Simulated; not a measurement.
# Angle-resolved view of the (100) face of fcc Cu (7-atom slab), part 2 of 2

Aim: the bands that angle-resolved photoemission would see on the (100) face of fcc Cu (7-atom slab), and the vacuum level.

From the literature, measured:
- Work function, clean Cu(100) surface: 4.65 eV (UPS (He I) secondary electron cut-off, normal emission; single crystal cleaned by Ar+ bombardment and annealing in UHV). “Self-assembly of the chiral donor-acceptor molecule DCzDCN on Cu(100)”, 2023, arxiv:2310.19534.
- Work function, bare Cu(100) surface: 4.73 eV (clean single crystal surface, literature value; cited literature value, quoted in passing; measurement method and temperature not given). Quoted in “Contrasting Mechanisms for Photodissociation of Methyl Halides Adsorbed on Thin Films of C6H6 and C6F6”, 2021, arxiv:2101.10381.

DFT, PBEsol, plane-wave PAW, scalar-relativistic; PAW set soft_1.

So far, work function, upper face (eV): step 2 (relaxation) 4.58.

### 3. Bands by layer

The main run: bands along the zone's path, each state's share in the top and middle regions, the DOS and the planar potential.

input.yaml reads:

```yaml
crystal:
  lattice:
    - [2.556191014, 0.0, 0.0]
    - [0.0, 2.556191014, 0.0]
    - [0.0, 0.0, 24.845]
  atoms:
    - { symbol: Cu, position: [0.0, 0.0, 0.7108702826] }
    - { symbol: Cu, position: [0.5, 0.5, 0.6431127066] }
    - { symbol: Cu, position: [0.0, 0.0, 0.572751057] }
    - { symbol: Cu, position: [0.5, 0.5, 0.5] }
    - { symbol: Cu, position: [0.0, 0.0, 0.427248943] }
    - { symbol: Cu, position: [0.5, 0.5, 0.3568872934] }
    - { symbol: Cu, position: [0.0, 0.0, 0.2891297174] }
kpoints:
  mp_grid: { grid: [14, 14, 1] }
scf:
  occupations: { method: fermi_dirac, width: 0.05 }
  n_extra_bands: 8
hamiltonian:
  xc: pbesol
  pseudopotentials: { kind: paw, paw: { folder: soft_1 }, xc_functional: pbe }
output:
  forces: true
  write_potential: true
  volumetric_format: []
  dos:
    projected: true
    de: 0.05
    e_range: [-30, 12]
    method: { smearing: { sigma: 0.15, scheme: gaussian } }
  eigenstates:
    kpoints:
      - [0.5, 0.5, 0.0]
      - [0.475, 0.475, 0.0]
      - [0.45, 0.45, 0.0]
      - [0.425, 0.425, 0.0]
      - [0.4, 0.4, 0.0]
      - [0.375, 0.375, 0.0]
      # [... 40 more points ...]
      - [0.5, 0.42857143, 0.0]
      - [0.5, 0.46428571, 0.0]
    e_range: [-8.0, 4.0]
    unfold:
      supercell_matrix: [[1, 0, 0], [0, 1, 0], [0, 0, 1]]
      layers:
        axis: 3
        edges: [0.128132, 0.392068, 0.397062, 0.602938, 0.607932, 0.871868]
```

Launch:

```
dft run input.yaml --threads 4 --pin off --max-ram 11264MiB --backend cpu --events-out ev --progress --plain --runs-dir out
```

Numbers of over 12 decimals in the logs are rounded to 6 here.

The log of the run:

```text
[...]
Crystal: 7 atoms, lattice volume = 162.340 Å³
Basis set: ecut = 420 eV, 3191 PW (Γ), exchange–correlation on 36×36×360 points (8 copies of the dense FFT grid, shifted against one another)
Bands: 75, of which v1, the nominal top of the filled ones, is band 67 counted from 1 (66 counted from 0)
Symmetry: 16 space group operations
[...]
k-points: 36 of 196
[...]
SCF iter   1: F=—  HF=-46127.020121 eV  |F-HF|=—  |Δ(HF+E_count)|=         —  Δρ=2.00e-1  dr2=3.87e1  ethr=3.10e-3  ⟨swp⟩=6.9  Hψ=10936  notcnv=0  defer=3
[...]
SCF iter  12: F=-46119.942284 eV  HF=-46119.942284 eV  |F-HF|=3.20e-8  |Δ(HF+E_count)|=   3.11e-7  Δρ=4.37e-6  dr2=2.56e-8  ethr=7.52e-11  ⟨swp⟩=17.0  Hψ=22603  notcnv=0
SCF 1 converged in 12 iterations: F = -46119.942284 eV  dr2 = 2.56e-8
[...]
NSCF: frozen V_eff on 48 k-points
[...]
SCF converged after 12 iterations
Free energy (F): -46119.942284 eV
[...]
Internal energy: -46119.925888 eV  (E = F + TS)
E sigma→0 (E₀):  -46119.934086 eV
Entropy (-TS):   -0.016396 eV (-2.342 meV/atom)
Fermi energy:    6.003880 eV
[...]
--- Forces (eV/Å), atoms counted from 1 ---
  atom   1  Cu     0.00000000     0.00000000     0.01925280
  atom   2  Cu     0.00000000     0.00000000    -0.01425943
  atom   3  Cu     0.00000000     0.00000000    -0.26494736
  atom   4  Cu     0.00000000     0.00000000     0.00000000
  atom   5  Cu     0.00000000     0.00000000     0.26494736
  atom   6  Cu     0.00000000     0.00000000     0.01425943
  atom   7  Cu     0.00000000    -0.00000000    -0.01925280
  max |Σ_I F_I| component: 6.25e-17 eV/Å
--- Band table (eV; the first three rows and the last of 36) ---
  k-point 0: bands = [... 63 lower, 4.4536, 4.5146, 4.5176, 4.5521, 4.5521, 4.9741, 6.6183, 7.5207, ... 4 higher]
  k-point 1: bands = [... 63 lower, 4.3856, 4.4680, 4.4724, 4.5098, 4.5673, 5.2782, 6.8493, 7.7904, ... 4 higher]
  k-point 2: bands = [... 63 lower, 4.4150, 4.4338, 4.5419, 4.5578, 4.6437, 5.8436, 7.4216, 8.4754, ... 4 higher]
  k-point 35: bands = [... 63 lower, 7.7206, 7.7206, 8.7586, 8.7586, 10.3616, 10.3616, 12.1567, 12.1567, ... 4 higher]
```

Elapsed: 15 s, on 4 threads of Intel Xeon Platinum 8488C (Sapphire Rapids), shared host; peak memory 0.85 GiB; 56 s of CPU time.

Numbers from this step:

```yaml
free_energy: -46119.9423 eV
energy_at_zero_smearing: -46119.9341 eV
smearing_term_ts: 0.01640 eV
fermi_energy: 6.004 eV
zero_of_energy: Fermi level
share_of_occupied_states_in_no_projected_shell: 0.0143 of the occupied states in the window
dos_at_the_fermi_level: 2.118 states/eV/cell
work_function_upper_face: 4.635 eV
work_function_lower_face: 4.635 eV
```

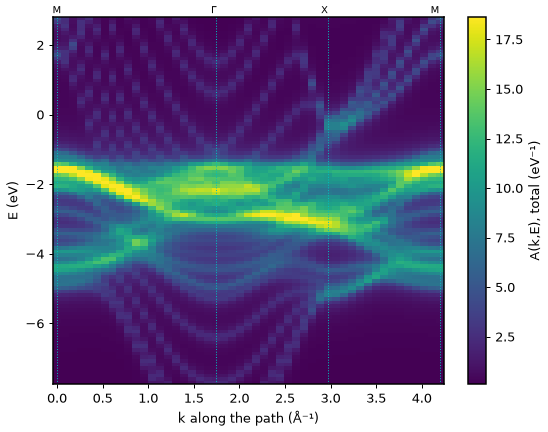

A(k,E), total over k along the path and E. Zero: Fermi level.

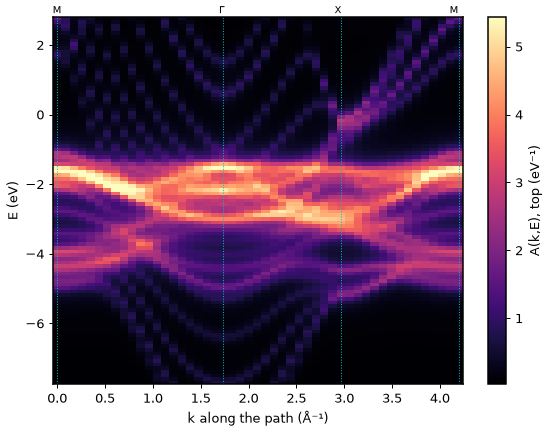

A(k,E), top over k along the path and E. Zero: Fermi level.

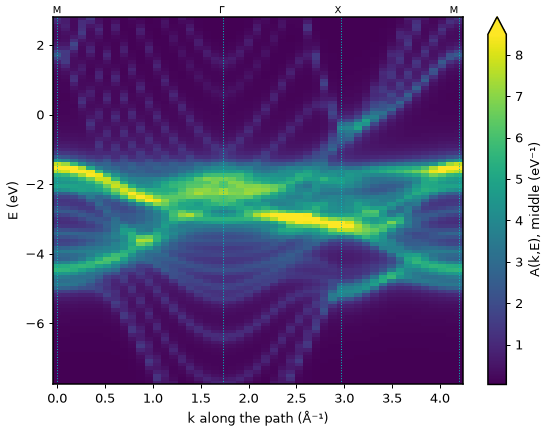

A(k,E), middle over k along the path and E. Zero: Fermi level.

Peaks of A(k,E) at the labelled points: for each region the eleven nearest the zero at most, each over 6 % of that point's highest, and the highest may be left out; weight and spread sum the levels within three half widths or 0.3 eV, so near peaks share levels. Peaks of the spectral function, the first 40 of 78 rows:

```
point  weight on  E (eV)  A (1/eV)  weight near the peak  rms spread of levels (eV)
    M      total   -4.84     7.291                     6                      0.199
    M      total    -4.4     11.47                     8                      0.217
    M      total   -3.94     9.954                     7                        0.2
    M      total    -3.4     5.733                     2                          0
    M      total   -2.76     5.603                     2                          0
    M      total   -2.04     11.92                     8                       0.18
    M      total   -1.58     20.75                    14                      0.198
    M      total    1.72     4.431                     2                          0
    M      total    2.76     4.387                     2                          0
    M        top   -4.82     1.966                 1.566                      0.212
    M        top   -4.36     2.973                 3.246                       0.31
    M        top   -3.94     3.232                 2.238                      0.191
    M        top   -3.42     1.464                 0.479                          0
    M        top   -2.76     1.569                  0.56                          0
    M        top   -2.04     3.523                 2.461                      0.179
    M        top    -1.6     6.049                 3.192                      0.104
    M        top   -1.16     2.851                  2.86                      0.205
    M        top    1.72     0.962                 0.425                          0
    M        top    2.76     1.546                 0.712                          0
    M     middle   -4.88     3.395                 3.128                      0.202
    M     middle   -4.44     5.651                 4.103                      0.216
    M     middle   -3.94     3.458                 2.485                      0.213
    M     middle    -3.4     2.768                 1.028                          0
    M     middle   -2.76     2.406                 0.856                          0
    M     middle   -2.08     4.872                 2.936                      0.167
    M     middle   -1.52     9.417                 5.583                      0.128
    M     middle    1.72     2.406                 1.104                          0
    M     middle    2.76     1.205                 0.534                          0
    Γ      total   -5.28     3.197                     3                      0.167
    Γ      total   -4.94     5.241                     3                      0.167
    Γ      total   -4.44      4.83                     3                      0.201
    Γ      total   -4.02     3.742                     3                      0.296
    Γ      total   -3.64     4.137                     3                      0.287
    Γ      total      -3     13.73                     9                      0.212
    Γ      total    -2.2     18.27                    15                      0.247
    Γ      total   -1.86     13.68                    18                      0.301
    Γ      total   -1.52      15.1                    10                      0.162
    Γ      total    0.62     2.398                     1                          0
    Γ      total    1.52       2.3                     1                          0
    Γ        top    -6.4     0.583                 0.242                          0
```

The DOS has structure finer than the step of the table below, so its rows give means over 2 eV, whole bins alone (the curve runs from -11.2 to 5.92 eV). Peaks (eV: height): total -3.0: 24.8, -1.7: 31.6; Cu 3d -3.0: 23.9, -1.7: 31.0; Cu 4s -6.2: 1.35, -5.0: 1.57, -0.4: 1.19, 1.0: 1.24; Cu 4p* 2.4: 1.31, 3.1: 1.38, 5.0: 2.20, 5.6: 2.29.

* holds the states left over by the projection beside any projected weight of its own. The DOS by E, zero at the Fermi level; means over each step; values in states/eV/cell:

```
E (eV)   total   Cu 3d   Cu 4s   Cu 4p*
   -10  0.0481  7.6e-5  0.0478   2.0e-4
    -8   0.660  0.0241   0.626  0.00954
    -6    1.97   0.778    1.15   0.0436
    -4    13.8    12.8   0.736    0.220
    -2    20.8    20.1   0.551    0.170
     0    2.23   0.771   0.999    0.457
     2    1.81   0.196   0.651    0.960
     4    2.14   0.103   0.812     1.22
```

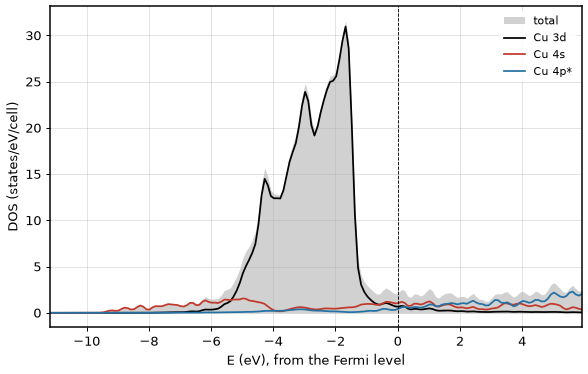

DOS, plotted against E.

This run's widths, added to any smearing of the DOS itself: Gaussian 0.35 eV, Lorentzian 0.2 eV plus 0.05 an eV of depth. Intensity against binding energy, zero at the Fermi level; values in % of the maximum within 13 eV:

```
binding energy (eV)  21.2 eV  60 eV  100 eV  1486.7 eV  5950 eV
                 -1     1.29   1.22    1.24       1.35     2.13
                  0     4.69   4.15    4.18       5.54     19.9
                  1     20.9   20.6    20.5       22.0     42.4
                  2     98.5   98.3    98.3       98.6     98.1
                  3     78.3   70.1    72.4       80.9     84.1
                  4     48.4   41.2    43.3       50.9     59.6
                  5     18.5   14.9    15.8       21.4     53.2
                  6     4.54   3.60    3.73       6.51     35.1
                  7     1.94   1.50    1.52       3.35     25.0
                  8     1.06  0.806   0.806       2.04     17.2
                  9    0.629  0.486   0.490       1.16     9.37
                 10    0.368  0.314   0.322      0.489     2.24
                 11    0.265  0.232   0.238      0.317     1.03
```

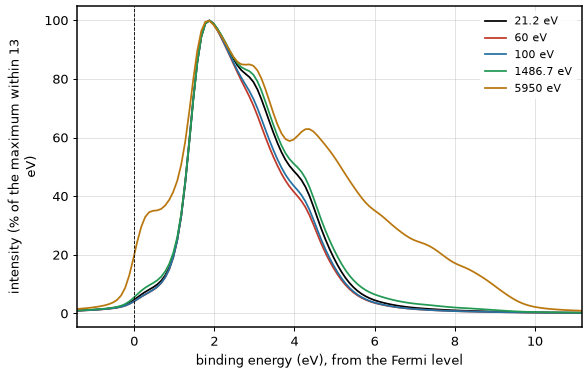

Intensity, plotted against binding energy.

Maxima picked by a test of local sharpness, so broad peaks and shoulders can be missing; peaks within 0.45 eV of a curve's cut are left out. Valence peaks, by row:

```
photon energy (eV)  binding energy (eV)  height (% of the maximum within 13 eV)  main shell  its share (%)
              21.2                 1.85                                     100       Cu 3d          99.56
                60                 1.85                                     100       Cu 3d          99.84
               100                 1.85                                     100       Cu 3d          99.89
              1487                 1.85                                     100       Cu 3d          98.73
              5950                 4.35                                   63.01       Cu 3d          57.15
              5950                 1.85                                     100       Cu 3d          83.99
```

The planar mean, electrostatic potential oscillates, so the rows of the table below give means over windows of 1.79 Å about each position, cut where the curve ends. Its maxima inside the range that stand out by 2 % of the span (Å: eV): 8.0: -3.48, 9.8: -2.84, 11.5: -2.05, 13.4: -2.05, 15.0: -2.84, 16.8: -3.48. Its minima: 7.2: -16.7, 8.8: -16.9, 10.6: -16.8, 12.4: -16.8, 14.2: -16.8, 16.0: -16.9, 17.7: -16.7.

From the Fermi level. Planar mean, electrostatic potential against z; means over each step:

```
z (Å)  planar mean, electrostatic potential (eV)
 0.90                                       4.63
 2.69                                       4.63
 4.47                                       4.56
 6.27                                      -2.64
 8.05                                      -10.9
 9.84                                      -10.3
11.63                                      -9.57
13.43                                      -9.58
15.21                                      -10.3
17.00                                      -10.8
18.79                                     -0.243
20.59                                       4.59
22.38                                       4.63
24.16                                       4.63
```

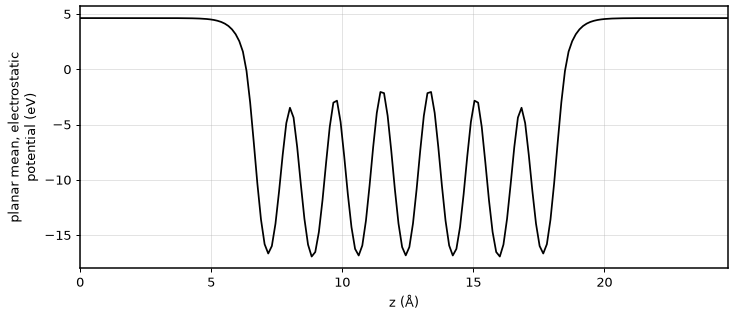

Planar mean, electrostatic potential, plotted against z.

Shapes are the site's partial DOS without matrix elements, which overweights lines from ligand s bands. Table of intensity, Cu L-alpha by emission energy less the core level's binding energy, zero at the Fermi level; read off at these points:

```
emission energy less the core level's binding energy (eV)  intensity, Cu L-alpha (% of the unpolarised maximum)
                                                      -11                                                 0.623
                                                      -10                                                 0.830
                                                       -9                                                  1.17
                                                       -8                                                  1.83
                                                       -7                                                  3.33
                                                       -6                                                  7.75
                                                       -5                                                  25.3
                                                       -4                                                  57.7
                                                       -3                                                  87.3
                                                       -2                                                  99.6
                                                       -1                                                  34.3
                                                        0                                                  8.67
                                                        1                                                  3.31
```

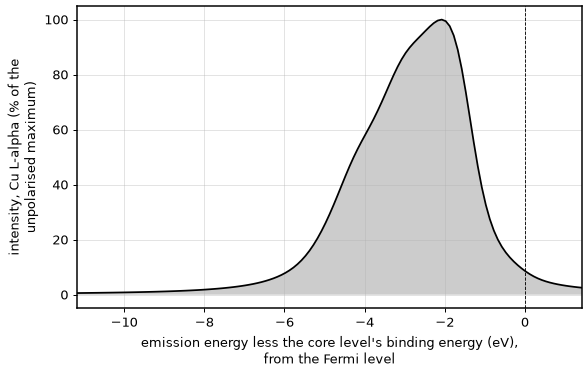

Intensity, Cu L-alpha, plotted against emission energy less the core level's binding energy.

Sums over each group's atoms; left-over states aren't shared out by site. Site centres, by row:

```
       group  element  shell  occupied states  centre of occupied part (eV)  centre up to the window's top (eV)
     layer 1       Cu     4s            1.045                        -3.763                              -1.056
     layer 1       Cu     3d            9.822                        -2.481                              -2.418
     layer 2       Cu     4s            1.025                         -5.02                              -2.195
     layer 2       Cu     3d            9.788                        -2.999                               -2.92
     layer 3       Cu     4s            1.029                        -4.869                              -2.023
     layer 3       Cu     3d            9.787                        -2.902                              -2.819
      middle       Cu     4s            1.036                         -4.76                              -1.909
      middle       Cu     3d            9.787                        -2.862                              -2.778
other layers       Cu     4s            3.099                        -4.546                              -1.735
other layers       Cu     3d             29.4                        -2.794                              -2.719
```

Shapes are the site's partial DOS without matrix elements, which overweights lines from ligand s bands. Emission peaks, by row:

```
      line  energy (eV)  height (%)
Cu L-alpha         -2.1         100
```

The spectra weight each projected shell by its atomic cross section (Dirac–Hartree–Slater) and angular factor, for linear light with the analyser at 0° from the polarisation. Broadening, on top of any smearing of the DOS itself: a Gaussian of 0.35 eV and a Lorentzian of 0.2 eV plus 0.05 times the binding energy (full widths), Fermi edge at 300 K. Each atom is damped by exp[−depth/(λ cos θ)], θ = 60° from the normal, λ from the universal curve. Curves are cut 10 eV under the photon energy, above any shell that the free atom's threshold puts out of reach, or at the lower edge of the window: 11.2 eV at 21.2 eV, 11.2 eV at 60 eV, 11.2 eV at 100 eV, 11.2 eV at 1486.7 eV and 11.2 eV at 5950 eV. A star in tables and legends marks shells that hold the states left over by the projection (1.4 % of the filled ones), a stand-in for orbitals that the files don't project on. Dipole terms alone, which is rough above 3 keV; no background, satellites or final-state effects.

Share of each shell in the spectrum's area (%), by photon energy:

```
shell  21.2 eV  60 eV  100 eV  1486.7 eV  5950 eV
Cu 4s      1.3    0.7     0.5        5.4     46.6
Cu 3d     98.3   99.3    99.5       94.5     53.0
```

Regions along c: top from 15.1 to 21.7 Å, middle from 9.9 to 15.0 Å.

States with weight above 0.08 nearest the zero at M of the zone, within the window kept, -8.0 to 2.8 eV (levels that the program groups as degenerate share a row):

```
E (eV)  weight, total  weight, top  weight, middle
 -1.68           1.00         0.23            0.53
 -1.63           1.00         0.45            0.09
 -1.58           1.00         0.34            0.31
 -1.58           2.00         0.52            0.96
 -1.57           2.00         1.00            0.00
 -1.49           1.00         0.00            1.00
 -1.49           1.00         0.00            1.00
 -1.46           1.00         0.00            1.00
 -1.15           1.00         0.50            0.00
 -1.15           1.00         0.50            0.00
```

States with weight above 0.08 nearest the zero at Γ of the zone, within the window kept, -8.0 to 2.8 eV (levels that the program groups as degenerate share a row):

```
E (eV)  weight, total  weight, top  weight, middle
 -1.85           1.00         0.14            0.71
 -1.85           2.00         0.46            1.07
 -1.70           1.00         0.06            0.89
 -1.55           2.00         0.89            0.22
 -1.49           1.00         0.49            0.02
 -1.49           1.00         0.48            0.05
 -1.45           2.00         0.60            0.80
 -1.03           1.00         0.32            0.35
  0.61           1.00         0.41            0.16
  1.52           1.00         0.33            0.30
```

The largest force component on a free atom is 0.019 eV/Å, so the atoms are at rest for these settings too. The work function differs by 0.06 eV from that of the relaxation's coarser mesh, a measure of the mesh error. At the Fermi level the DOS is 2.12 states/eV a cell.

### 4. Outcome

```json
{"work function": "4.63 eV", "Cu 3d centre of the filled part above −10 eV, from the plotted curve, layer 1": "-2.48 eV", "Cu 3d centre of the filled part above −10 eV, from the plotted curve, middle": "-2.86 eV", "Cu 3d centre of the filled part above −10 eV, from the plotted curve, layer 3": "-2.90 eV"}
```

**Reading.** The Fermi level of the (100) face of fcc Cu (7-atom slab) lies 4.63 eV below the vacuum. Only the strongest levels a point were stored, too few to count surface states. At 21.2 eV the valence spectrum has its highest listed peak within 10.8 eV at 1.9 eV (Cu 3d). At 1486.7 eV the valence spectrum has its highest listed peak within 10.8 eV at 1.9 eV (Cu 3d). The shell named is the one with most of the intensity, cross sections included, not always the one with most states there. In the main run, from 1486.7 eV towards hard X-rays the Cu 4s share grows by 41 points, as its cross section falls more slowly with photon energy than those of the shells it gains on. Against experiment, the work function is 4.63 eV here and 4.65 eV measured (“Self-assembly of the chiral donor-acceptor molecule DCzDCN on Cu(100)”, 2023, arxiv:2310.19534), alike to 0.05 eV. Papers on this face give 4.65 to 4.73 eV, so a single measurement carries that much doubt. Small or evenly spaced maxima in the DOS and spectra can be ripples of the k-mesh or the slab's few quantum-well levels. The slab's own atoms span 10.5 Å, so bulk bands appear as a few quantum-well levels, and states of the two faces can mix.

[Logs are printed without paths, hosts, clocks, repeated set-up lines and the standing remarks that a program may print on its own settings, such as how far it seeks lower states.]

[Hosts, paths, dates, database ids (printed as entryN), source tags and the programs' standing remarks are cut or masked in the printed files.]

[Maps of the electrostatic potential energy from the program leave out the sawtooth potential of an applied field or a dipole correction, so their vacuum need not be flat; work functions include it.]
